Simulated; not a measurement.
# Zn₂SeS: how pressure changes the gap

Zn₂SeS in the trigonal space group R3m, a = 3.860 Å and c = 18.936 Å. The cell was relaxed at a row of set volumes; bands by the unnamed code with PBEsol.

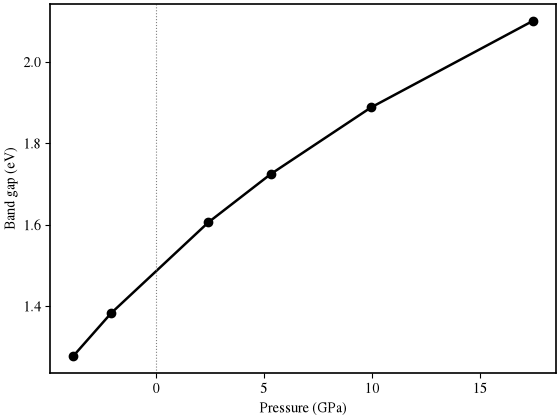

Near zero pressure the gap widens by about 50 meV/GPa. At 17.4 GPa it has come to 2.10 eV. The curve flattens towards high pressure. Negative pressure stands for a crystal that is stretched. The gap itself is probably too small, as PBEsol gaps mostly are. The runs have no spin–orbit coupling. Whether Zn₂SeS takes this structure at room conditions isn't tested here.

Unless a measurement is named, the values are calculated.

Wall times in the study that this comes from, which may hold more runs than are used here (unnamed code, PBEsol+D4, Zn2SeS, 4 atoms, cutoff 420 eV), all on 4 threads of Arm Neoverse V2, shared host:

| run | k-mesh | dense mesh | runs | wall time |
| --- | --- | --- | --- | --- |
| SCF | 6×6×6 | – | 1 | 2 s |
| cell relaxation | 9×9×9 | – | 8 | 16 to 28 s each |
| SCF, dense-mesh levels and bands, from a saved state | 9×9×9 | 12×12×12 | 3 | 13 to 15 s each |
| SCF and states at listed k-points, from a saved state | 9×9×9 | – | 6 | 8.5 to 12 s each |
| SCF, dense-mesh levels and bands, from a saved state | 9×9×9 | 18×18×18 | 3 | 26 to 30 s each |
